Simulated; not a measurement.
**Excited configurations of Cu⁺**

Aim: excitation energies and quantum defects of the outer electron of Cu⁺, by total-energy differences.

Method: non-relativistic Kohn-Sham, LDA (Slater exchange, Perdew-Wang correlation), spin-polarised, spherical densities, point nucleus; open shells are filled with parallel spins first. Code: a radial shooting solver on a logarithmic mesh, Libxc functionals.

### 1 The system

```
element       : copper (Z = 29)
charge        : +1
electrons     : 28
configuration : [Ar] 3d10
```

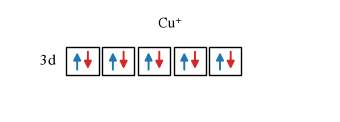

The shells outside the core, filled by Hund's rule for the drawing.

### 2 Ground configuration: [Ar] 3d10

Input:

```text
Z 29
configuration [Ar] 3d10
relativity non-relativistic
functional lda,pw
spin polarised
nucleus point
```

### 3 The ion: [Ar] 3d9

Input:

```text
Z 29
configuration [Ar] 3d9
relativity non-relativistic
functional lda,pw
spin polarised
nucleus point
```

### 4 Outer electron in 4p: [Ar] 3d9 4p1

Input:

```text
Z 29
configuration [Ar] 3d9 4p1
relativity non-relativistic
functional lda,pw
spin polarised
nucleus point
```

### 5 Outer electron in 4d: [Ar] 3d9 4d1

Input:

```text
Z 29
configuration [Ar] 3d9 4d1
relativity non-relativistic
functional lda,pw
spin polarised
nucleus point
```

### 6 Outer electron in 4f: [Ar] 3d9 4f1

Input:

```text
Z 29
configuration [Ar] 3d9 4f1
relativity non-relativistic
functional lda,pw
spin polarised
nucleus point
```

### 7 Outer electron in 5s: [Ar] 3d9 5s1

Input:

```text
Z 29
configuration [Ar] 3d9 5s1
relativity non-relativistic
functional lda,pw
spin polarised
nucleus point
```

### 8 Outer electron in 5p: [Ar] 3d9 5p1

Input:

```text
Z 29
configuration [Ar] 3d9 5p1
relativity non-relativistic
functional lda,pw
spin polarised
nucleus point
```

### 9 Outer electron in 5d: [Ar] 3d9 5d1

Input:

```text
Z 29
configuration [Ar] 3d9 5d1
relativity non-relativistic
functional lda,pw
spin polarised
nucleus point
```

### 10 Outer electron in 6p: [Ar] 3d9 6p1

Input:

```text
Z 29
configuration [Ar] 3d9 6p1
relativity non-relativistic
functional lda,pw
spin polarised
nucleus point
```

### 11 Outer electron in 7s: [Ar] 3d9 7s1

Input:

```text
Z 29
configuration [Ar] 3d9 7s1
relativity non-relativistic
functional lda,pw
spin polarised
nucleus point
```

### 12 Outer electron in 7d: [Ar] 3d9 7d1

Input:

```text
Z 29
configuration [Ar] 3d9 7d1
relativity non-relativistic
functional lda,pw
spin polarised
nucleus point
```

### 13 Outer electron in 7f: [Ar] 3d9 7f1

Input:

```text
Z 29
configuration [Ar] 3d9 7f1
relativity non-relativistic
functional lda,pw
spin polarised
nucleus point
```

Before running it: what results should come out? Wanted: for each run, outer orbital; excitation; binding; n*; quantum defect; <r>.

As calculated:

| outer orbital | excitation (eV) | binding (eV) | n* | quantum defect | <r> (bohr) |
| --- | --- | --- | --- | --- | --- |
| 4p | 9.265 | 12.324 | 2.101 | 1.899 | 3.075 |
| 4d | 15.462 | 6.128 | 2.980 | 1.020 | 5.295 |
| 4f | 18.068 | 3.521 | 3.931 | 0.069 | 8.740 |
| 5s | 14.288 | 7.302 | 2.730 | 2.270 | 5.815 |
| 5p | 15.854 | 5.735 | 3.080 | 1.920 | 6.965 |
| 5d | 17.989 | 3.601 | 3.888 | 1.112 | 10.29 |
| 6p | 18.238 | 3.352 | 4.029 | 1.971 | 12.23 |
| 7s | 19.041 | 2.548 | 4.621 | 2.379 | 16.73 |
| 7d | 19.930 | 1.660 | 5.726 | 1.274 | 24.47 |
| 7f | 20.357 | 1.233 | 6.645 | 0.355 | 32.01 |

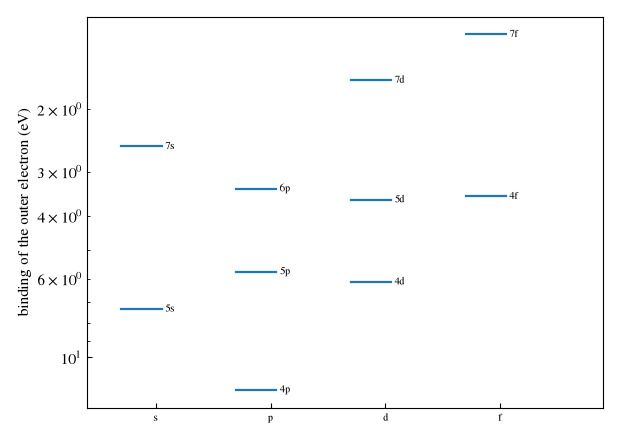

Term scheme by angular momentum, binding on a logarithmic scale.

**Reading.** Binding is E(ion) − E, and n* = 2/√(2·binding) in atomic units. The Δ-SCF energy to the ion that was run is 21.590 eV (NIST's first ionisation energy, to the ion's ground state: 20.292 eV, measured). Mean quantum defects: p 1.93, d 1.14, f 0.21, s 2.32. They fall with l, since high-l orbitals stay out of the core. Self-interaction in the functional shifts them, so they are the method's values and not measured ones. Open shells are spherical and high-spin; term and fine-structure splittings are not resolved.

**Sources of the measured values.**

NIST reports: ionisation energy of Cu⁺ 20.2924 eV.

Timing: 12 timed runs behind this took 0.18 to 0.21 s of wall time each (median 0.19 s), on one thread (processor not recorded).
